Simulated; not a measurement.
**Geometry relaxation, with input and output: SrTiO3 (part 1 of 3)**

SrTiO3 (35 atoms in the cell), computed with DFT PBE, scalar-relativistic, plane waves, PAW, no spin polarisation.

The structure derives from a Materials Project entry. It belongs to a series of runs on one base structure; here: the perfect supercell shaken and relaxed. Figures and captions count atoms from 1; the log counts them from 0 in places.

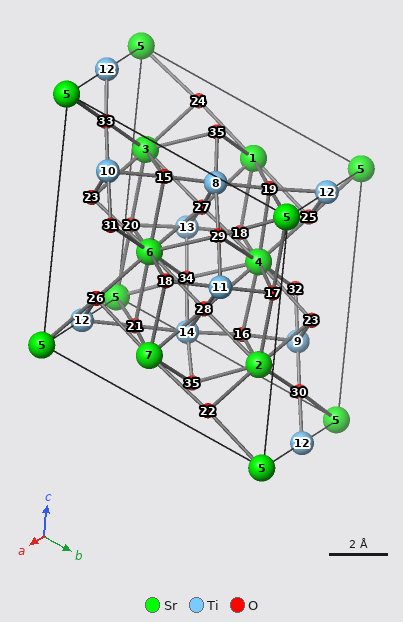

**Figure 1.** The input geometry (ball-and-stick view of the cell of the calculation, set on other vectors, seen slightly off an axis; atoms are numbered from 1 in the order of the input). An atom can appear more than once, as a periodic image.

The input:
```yaml
crystal:
  lattice:
    - [3.9364351354, -3.9364351354, 3.9364351354]
    - [-7.8728702709, 0.0, 3.9364351354]
    - [0.0, -3.9364351354, -7.8728702709]
  atoms:
    - { symbol: Sr, position: [0.5693418218, 0.2893750494, 0.4344317429] }
    - { symbol: Sr, position: [0.8715552209, 0.4332842017, 0.1454198233] }
    - { symbol: Sr, position: [0.1386289257, 0.5694418129, 0.8592410187] }
    - { symbol: Sr, position: [0.7085955945, 0.8545230192, 0.2794989893] }
    - { symbol: Sr, position: [0.0030302089, 1.002977469, 1.0078259345] }
    - { symbol: Sr, position: [0.2847461753, 0.1421480309, 0.7096440513] }
    - { symbol: Sr, position: [0.4411056914, 0.7176155174, 0.5801102437] }
    - { symbol: Ti, position: [0.0887703643, 0.2897320879, 0.4292889562] }
    - { symbol: Ti, position: [0.3624356043, 0.4265380374, 0.1392082794] }
    - { symbol: Ti, position: [0.6451712967, 0.5802494473, 0.8602070944] }
    - { symbol: Ti, position: [0.2222173972, 0.8514245187, 0.2782997765] }
    - { symbol: Ti, position: [0.5034845402, 1.000351301, -0.010047339] }
    - { symbol: Ti, position: [0.7875215547, 0.144073586, 0.7087052417] }
    - { symbol: Ti, position: [0.9303480695, 0.7133971638, 0.5806601744] }
    - { symbol: O, position: [0.3539804592, 0.4311663804, 0.6348471425] }
    - { symbol: O, position: [0.6534428002, 0.5800129673, 0.3597531857] }
    - { symbol: O, position: [0.9320742203, 0.7086325905, 0.0762904984] }
    - { symbol: O, position: [0.4959801883, 0.0004390682, 0.5018577511] }
    - { symbol: O, position: [0.7901955266, 0.1434608065, 0.2214354672] }
    - { symbol: O, position: [0.0754817592, 0.2791398009, 0.9305695924] }
    - { symbol: O, position: [0.2116004279, 0.8573055003, 0.7859082707] }
    - { symbol: O, position: [0.2169730918, 0.3599791981, 0.2826495884] }
    - { symbol: O, position: [0.5081157515, 0.494701601, 0.0026029178] }
    - { symbol: O, position: [0.7821596887, 0.6487987849, 0.7148084795] }
    - { symbol: O, position: [0.3635655543, 0.924145632, 0.1458761994] }
    - { symbol: O, position: [0.6430222651, 0.0713384462, 0.8546464403] }
    - { symbol: O, position: [0.9233881823, 0.2057054673, 0.5698902407] }
    - { symbol: O, position: [0.0757564415, 0.7851148352, 0.4289955166] }
    - { symbol: O, position: [0.1484346846, 0.0660324373, 0.3528863581] }
    - { symbol: O, position: [0.4298163024, 0.2164915175, 0.068785064] }
    - { symbol: O, position: [0.7087169802, 0.3518200368, 0.7821177844] }
    - { symbol: O, position: [0.2902428212, 0.6470949612, 0.216031444] }
    - { symbol: O, position: [0.5751734945, 0.7878245733, 0.9326166948] }
    - { symbol: O, position: [0.854809551, 0.9353877354, 0.6504436013] }
    - { symbol: O, position: [-0.0047232981, 0.4942460941, 0.4905770595] }
basis:
  ecutwfc: 420
  xc_grid: 2
kpoints:
  mp_grid: { grid: [3, 3, 3], shift: [0.0, 0.0, 0.0] }
hamiltonian:
  xc: pbe
scf:
  occupations: { method: gaussian, width: 0.02 }
output:
  forces: true
  stress: false
  eigenvalues: true
relax:
  adjacent_minimum: "off"
  f_tol: 0.03
  max_steps: 25
```

Launch command:
```bash
dft run input.yaml --threads 8 --pin off --max-ram 16384MiB --backend cpu --events-out ev --progress --plain --runs-dir out
```

What the program printed:
```
Engine: dft, aarch64-unknown-linux-gnu
Pseudopotentials: kind: paw
Pseudopotential: Sr, paw, valence charge 10, recommended cutoff 420 eV (normal), Sr.paw
Pseudopotential: Ti, paw, valence charge 12, recommended cutoff 420 eV (normal), Ti.paw
Pseudopotential: O, paw, valence charge 6, recommended cutoff 420 eV (normal), O.paw
Functional definition: PBE
  parameter kappa = 0.804
  parameter beta = 0.06672455060314922
  exchange = pbe_x(kappa = kappa, mu = beta*pi^2/3)
  correlation = pbe_c(beta = beta)
Crystal: 35 atoms, lattice volume = 426.980 Å³
Basis set: ecut = 420 eV, 8365 PW (Γ), exchange–correlation on 96×120×120 points (8 copies of the dense FFT grid, shifted against one another)
Bands: 175, of which v1, the nominal top of the filled ones, is band 140 counted from 1 (139 counted from 0)
Symmetry: 1 space group operations
Space group: P1 (ITA 1), of the structure as read, at distance tolerance 7.5e-5 Å
k-points: 14 of 27 (time reversal used)
Non-local potential: Sr, projectors of the file, l = 0: 3, l = 1: 2, l = 2: 2
Non-local potential: Ti, projectors of the file, l = 0: 3, l = 1: 2, l = 2: 3, l = 3: 1
Non-local potential: O, projectors of the file, l = 0: 2, l = 1: 2, l = 2: 1
PAW form: soft (Blöchl's): semilocal exchange-correlation on the pseudo side does not see the compensation charge
PAW one-centre angular grid: Sr, 110 points (default); XC on 64 Gauss nodes
PAW one-centre angular grid: Ti, 590 points (default); XC on 64 Gauss nodes
PAW one-centre angular grid: O, 110 points (default); XC on 64 Gauss nodes
Initial density: superposition of atomic densities (neutral atoms: chi_scale 0, normalization atom), corrected by the library's trained network
Initial wavefunctions: pseudopotential atomic-orbital guess
Functional: x = pbe(κ = 0.804, μ = 0.2195149727645171), c = pbe(β = 0.06672455060314922)
SCF iter   1: F=—  HF=-54280.526359 eV  |F-HF|=—  |Δ(HF+E_count)|=         —  Δρ=2.01e-3  dr2=1.15e-2  ethr=1.77e-3  ⟨swp⟩=7.2  Hψ=11075  notcnv=0  defer=60
preconditioner: auto → Resta (q_TF=auto, 2.543 Å⁻¹)  ε∞=5.7  [insulator: Δε(μ)=1.739 eV  Ē_g=12.014 eV  σ=0.020 eV  W_gap=1.00  n_scr=108 (ndim 8)  ℏωp=26.0 eV  f_vac=0.001  D(μ)=0.00/eV (n_scr^D=0)  ε∞_Penn≈5.7]
SCF iter   2: F=—  HF=-54280.528348 eV  |F-HF|=—  |Δ(HF+E_count)|=   1.99e-3  Δρ=9.57e-4  dr2=2.51e-3  ethr=4.10e-6  ⟨swp⟩=3.0  Hψ=4425  notcnv=0  defer=397
SCF iter   3: F=—  HF=-54280.529198 eV  |F-HF|=—  |Δ(HF+E_count)|=   8.51e-4  Δρ=1.93e-4  dr2=2.08e-4  ethr=8.96e-7  ⟨swp⟩=2.0  Hψ=2966  notcnv=0  defer=397
iter 4 did not close the SCF: its close was put off for the readings that it lacked (scf_convergence_deferred on its scf_iter line)
SCF iter   4: F=-54280.529182 eV  HF=-54280.529192 eV  |F-HF|=1.02e-5  |Δ(HF+E_count)|=   6.06e-6  Δρ=4.88e-5  dr2=1.82e-5  ethr=7.42e-8  ⟨swp⟩=2.0  Hψ=2930  notcnv=0  defer=397
iter 5 did not close the SCF: its close was put off for the readings that it lacked (scf_convergence_deferred on its scf_iter line)
SCF iter   5: F=-54280.529190 eV  HF=-54280.529191 eV  |F-HF|=8.19e-7  |Δ(HF+E_count)|=   1.09e-6  Δρ=2.27e-5  dr2=1.91e-6  ethr=6.50e-9  ⟨swp⟩=2.1  Hψ=3509  notcnv=0  defer=397
SCF iter   6: F=-54280.529191 eV  HF=-54280.529191 eV  |F-HF|=2.66e-9  |Δ(HF+E_count)|=   1.15e-7  Δρ=4.14e-6  dr2=6.88e-8  ethr=6.83e-10  ⟨swp⟩=12.0  Hψ=12421  notcnv=0
SCF 1 converged in 6 iterations: F = -54280.529191 eV  dr2 = 6.88e-8
  greatest PAW one-centre occupation: 0.999 electrons in one spin orbital (limit 2), on the Ti atom at site 10 (counted from 0), in its partial waves of l = 0
relax step   1: F+E_penalty+E_count = -54280.52919119 eV  Δ(F+E_penalty+E_count) = +0.000e0 eV  max|allowed force component| = 2.631e0 eV/Å  Δτ_max = 0.0000 Å  (6 SCF iters, dr2 threshold 2.25e-5 eV, accepted)
Initial density: handed on by an earlier stage of this run
Initial wavefunctions: those handed on with the density
iter 1 solved again at ethr=3.87e-4 eV; its pass at ethr=3.10e-3 eV (dr2=1.08e0 eV) is discarded
SCF iter   1: F=—  HF=-54281.449955 eV  |F-HF|=—  |Δ(HF+E_count)|=         —  Δρ=1.20e-2  dr2=1.10e0  ethr=3.87e-4  ⟨swp⟩=1.2  Hψ=7734  notcnv=0  defer=413
preconditioner: auto → Resta (q_TF=auto, 2.543 Å⁻¹)  ε∞=5.7  [insulator: Δε(μ)=1.867 eV  Ē_g=12.073 eV  σ=0.020 eV  W_gap=1.00  n_scr=108 (ndim 8)  ℏωp=26.0 eV  f_vac=0.001  D(μ)=0.00/eV (n_scr^D=0)  ε∞_Penn≈5.7]
SCF iter   2: F=—  HF=-54281.246681 eV  |F-HF|=—  |Δ(HF+E_count)|=   2.03e-1  Δρ=5.77e-3  dr2=3.14e-1  ethr=3.87e-4  ⟨swp⟩=2.9  Hψ=3155  notcnv=0  defer=413
SCF iter   3: F=—  HF=-54281.159945 eV  |F-HF|=—  |Δ(HF+E_count)|=   8.67e-2  Δρ=1.36e-3  dr2=1.31e-2  ethr=1.12e-4  ⟨swp⟩=3.1  Hψ=3359  notcnv=0  defer=413
SCF iter   4: F=—  HF=-54281.157348 eV  |F-HF|=—  |Δ(HF+E_count)|=   2.60e-3  Δρ=5.01e-4  dr2=1.17e-3  ethr=4.69e-6  ⟨swp⟩=2.4  Hψ=3979  notcnv=0  defer=412
SCF iter   5: F=—  HF=-54281.157405 eV  |F-HF|=—  |Δ(HF+E_count)|=   5.73e-5  Δρ=1.32e-4  dr2=7.48e-5  ethr=4.19e-7  ⟨swp⟩=2.0  Hψ=3413  notcnv=0  defer=412
SCF iter   6: F=-54281.157424 eV  HF=-54281.157429 eV  |F-HF|=5.57e-6  |Δ(HF+E_count)|=   2.45e-5  Δρ=6.48e-5  dr2=1.35e-5  ethr=2.67e-8  ⟨swp⟩=14.1  Hψ=13405  notcnv=0
SCF 2 converged in 6 iterations: F = -54281.157424 eV  dr2 = 1.35e-5
relax step   2: F+E_penalty+E_count = -54281.15742379 eV  Δ(F+E_penalty+E_count) = -6.282e-1 eV  max|allowed force component| = 6.243e-1 eV/Å  Δτ_max = 0.1950 Å  (6 SCF iters, dr2 threshold 1.00e-4 eV, accepted)
iter 1 solved again at ethr=4.60e-4 eV; its pass at ethr=3.10e-3 eV (dr2=1.29e0 eV) is discarded
SCF iter   1: F=—  HF=-54281.784109 eV  |F-HF|=—  |Δ(HF+E_count)|=         —  Δρ=1.33e-2  dr2=1.29e0  ethr=4.60e-4  ⟨swp⟩=1.0  Hψ=8686  notcnv=0  defer=401
preconditioner: auto → Resta (q_TF=auto, 2.543 Å⁻¹)  ε∞=5.6  [insulator: Δε(μ)=2.098 eV  Ē_g=12.111 eV  σ=0.020 eV  W_gap=1.00  n_scr=108 (ndim 8)  ℏωp=26.0 eV  f_vac=0.000  D(μ)=0.00/eV (n_scr^D=0)  ε∞_Penn≈5.6]
SCF iter   2: F=—  HF=-54281.563540 eV  |F-HF|=—  |Δ(HF+E_count)|=   2.21e-1  Δρ=6.91e-3  dr2=3.98e-1  ethr=4.60e-4  ⟨swp⟩=4.0  Hψ=2884  notcnv=0  defer=401
SCF iter   3: F=—  HF=-54281.465309 eV  |F-HF|=—  |Δ(HF+E_count)|=   9.82e-2  Δρ=1.33e-3  dr2=1.46e-2  ethr=1.42e-4  ⟨swp⟩=4.5  Hψ=3445  notcnv=0  defer=402
SCF iter   4: F=—  HF=-54281.462714 eV  |F-HF|=—  |Δ(HF+E_count)|=   2.60e-3  Δρ=5.31e-4  dr2=1.04e-3  ethr=5.23e-6  ⟨swp⟩=2.7  Hψ=4162  notcnv=0  defer=406
SCF iter   5: F=—  HF=-54281.462787 eV  |F-HF|=—  |Δ(HF+E_count)|=   7.30e-5  Δρ=1.09e-4  dr2=5.88e-5  ethr=3.73e-7  ⟨swp⟩=2.5  Hψ=3705  notcnv=0  defer=406
SCF iter   6: F=-54281.462806 eV  HF=-54281.462807 eV  |F-HF|=9.47e-7  |Δ(HF+E_count)|=   2.01e-5  Δρ=4.18e-5  dr2=5.89e-6  ethr=8.70e-9  ⟨swp⟩=14.1  Hψ=12860  notcnv=0
SCF 3 converged in 6 iterations: F = -54281.462806 eV  dr2 = 5.89e-6
  greatest PAW one-centre occupation: 0.999 electrons in one spin orbital (limit 2), on the Ti atom at site 8 (counted from 0), in its partial waves of l = 0
relax step   3: F+E_penalty+E_count = -54281.46280618 eV  Δ(F+E_penalty+E_count) = -3.054e-1 eV  max|allowed force component| = 6.231e-2 eV/Å  Δτ_max = 0.1505 Å  (6 SCF iters, dr2 threshold 2.44e-5 eV, accepted)
SCF iter   1: F=—  HF=-54281.469237 eV  |F-HF|=—  |Δ(HF+E_count)|=         —  Δρ=1.53e-3  dr2=8.79e-3  ethr=5.47e-5  ⟨swp⟩=3.1  Hψ=4407  notcnv=0  defer=403
preconditioner: auto → Resta (q_TF=auto, 2.543 Å⁻¹)  ε∞=5.6  [insulator: Δε(μ)=2.196 eV  Ē_g=12.131 eV  σ=0.020 eV  W_gap=1.00  n_scr=108 (ndim 8)  ℏωp=26.0 eV  f_vac=0.000  D(μ)=0.00/eV (n_scr^D=0)  ε∞_Penn≈5.6]
SCF iter   2: F=—  HF=-54281.467640 eV  |F-HF|=—  |Δ(HF+E_count)|=   1.60e-3  Δρ=8.24e-4  dr2=2.80e-3  ethr=3.14e-6  ⟨swp⟩=1.0  Hψ=2828  notcnv=0  defer=403
SCF iter   3: F=—  HF=-54281.466959 eV  |F-HF|=—  |Δ(HF+E_count)|=   6.81e-4  Δρ=1.13e-4  dr2=4.84e-5  ethr=1.00e-6  ⟨swp⟩=2.1  Hψ=3401  notcnv=0  defer=403
SCF iter   4: F=—  HF=-54281.466057 eV  |F-HF|=—  |Δ(HF+E_count)|=   9.02e-4  Δρ=3.88e-5  dr2=5.73e-6  ethr=1.73e-8  ⟨swp⟩=2.0  Hψ=3512  notcnv=0  defer=403
SCF iter   5: F=—  HF=-54281.466058 eV  |F-HF|=—  |Δ(HF+E_count)|=   8.59e-7  Δρ=1.02e-5  dr2=5.14e-7  ethr=2.05e-9  ⟨swp⟩=2.0  Hψ=3514  notcnv=0  defer=403
SCF iter   6: F=-54281.466058 eV  HF=-54281.466058 eV  |F-HF|=3.97e-9  |Δ(HF+E_count)|=   8.10e-8  Δρ=3.17e-6  dr2=4.16e-8  ethr=3.57e-11  ⟨swp⟩=13.1  Hψ=11628  notcnv=0
SCF 4 converged in 6 iterations: F = -54281.466058 eV  dr2 = 4.16e-8
  greatest PAW one-centre occupation: 0.999 electrons in one spin orbital (limit 2), on the Ti atom at site 12 (counted from 0), in its partial waves of l = 0
relax step   4: F+E_penalty+E_count = -54281.46605774 eV  Δ(F+E_penalty+E_count) = -3.252e-3 eV  max|allowed force component| = 1.086e-2 eV/Å  Δτ_max = 0.0114 Å  (6 SCF iters, accepted)
SCF iter   1: F=—  HF=-54281.467140 eV  |F-HF|=—  |Δ(HF+E_count)|=         —  Δρ=3.04e-4  dr2=4.50e-4  ethr=1.23e-6  ⟨swp⟩=2.1  Hψ=4484  notcnv=0  defer=398
preconditioner: auto → Resta (q_TF=auto, 2.543 Å⁻¹)  ε∞=5.6  [insulator: Δε(μ)=2.194 eV  Ē_g=12.122 eV  σ=0.020 eV  W_gap=1.00  n_scr=108 (ndim 8)  ℏωp=26.0 eV  f_vac=0.000  D(μ)=0.00/eV (n_scr^D=0)  ε∞_Penn≈5.6]
SCF iter   2: F=—  HF=-54281.467066 eV  |F-HF|=—  |Δ(HF+E_count)|=   7.40e-5  Δρ=1.62e-4  dr2=1.42e-4  ethr=1.61e-7  ⟨swp⟩=1.0  Hψ=2828  notcnv=0  defer=399
SCF iter   3: F=—  HF=-54281.467023 eV  |F-HF|=—  |Δ(HF+E_count)|=   4.34e-5  Δρ=2.40e-5  dr2=2.79e-6  ethr=5.06e-8  ⟨swp⟩=2.0  Hψ=3218  notcnv=0  defer=399
SCF iter   4: F=—  HF=-54281.466126 eV  |F-HF|=—  |Δ(HF+E_count)|=   8.96e-4  Δρ=8.71e-6  dr2=3.15e-7  ethr=9.97e-10  ⟨swp⟩=2.0  Hψ=3513  notcnv=0  defer=399
iter 5 did not close the SCF: its close was put off for the readings that it lacked (scf_convergence_deferred on its scf_iter line)
SCF iter   5: F=-54281.466126 eV  HF=-54281.466126 eV  |F-HF|=6.20e-9  |Δ(HF+E_count)|=   1.31e-8  Δρ=2.29e-6  dr2=2.83e-8  ethr=1.12e-10  ⟨swp⟩=2.0  Hψ=3515  notcnv=0  defer=399
SCF iter   6: F=-54281.466126 eV  HF=-54281.466126 eV  |F-HF|=1.02e-10  |Δ(HF+E_count)|=   5.86e-9  Δρ=7.90e-7  dr2=2.13e-9  ethr=1.01e-11  ⟨swp⟩=8.3  Hψ=9890  notcnv=0
SCF 5 converged in 6 iterations: F = -54281.466126 eV  dr2 = 2.13e-9
relax step   5: F+E_penalty+E_count = -54281.46612634 eV  Δ(F+E_penalty+E_count) = -6.860e-5 eV  max|allowed force component| = 1.229e-2 eV/Å  Δτ_max = 0.0029 Å  (6 SCF iters, accepted)
```

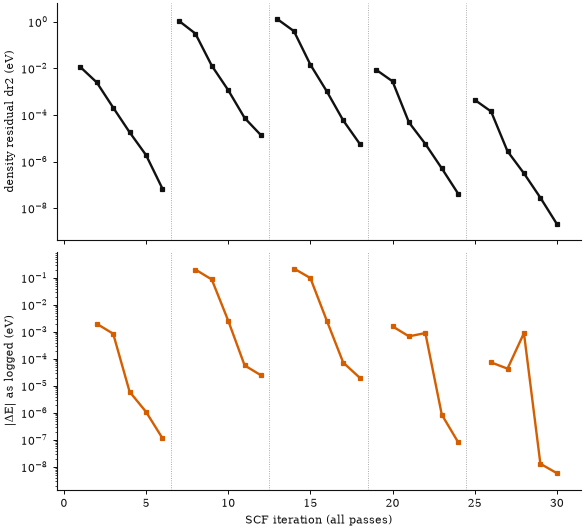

**Figure 2.** Convergence of the self-consistent field: density residual dr2 and size of the energy change against the SCF iteration. The dotted lines part the SCF passes of the relaxation: geometry steps, rejected trials and re-solves on a re-selected basis. The 5 passes take 6 iterations each, 30 in all.

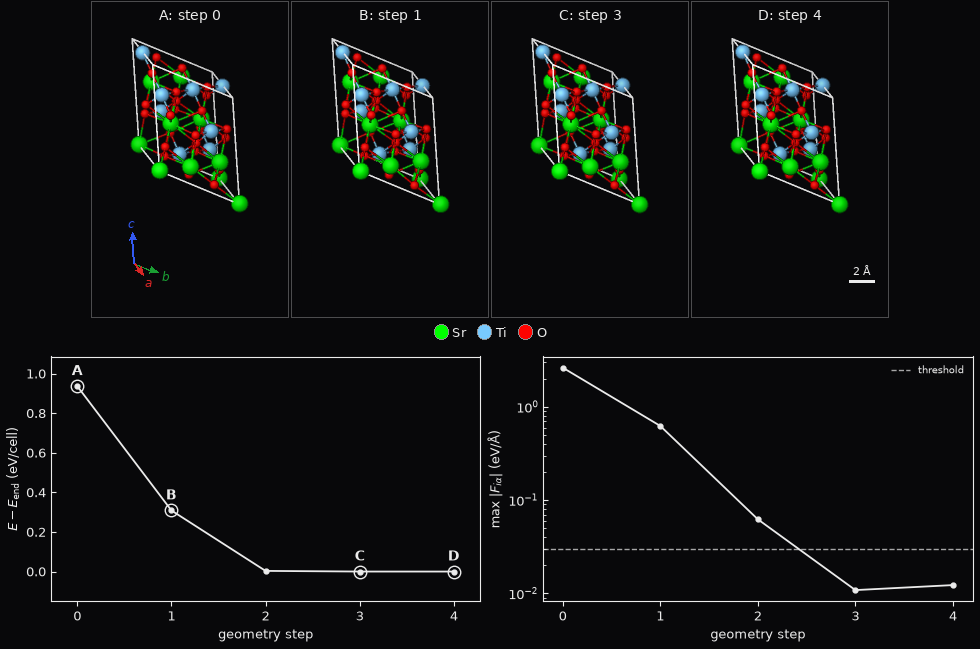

**Figure 3.** Frames of the relaxation (ball-and-stick view of the cell of the calculation, seen slightly off an axis) above the curves, on which the letters mark them (the first geometry is step 0 here and step 1 in the log).

The PBE relaxation behind this (35 atoms in its input) took 2.3 min on 8 threads of Arm Neoverse V1, with a peak memory of 3.2 GiB. The host was shared with other jobs. The program was a development build.
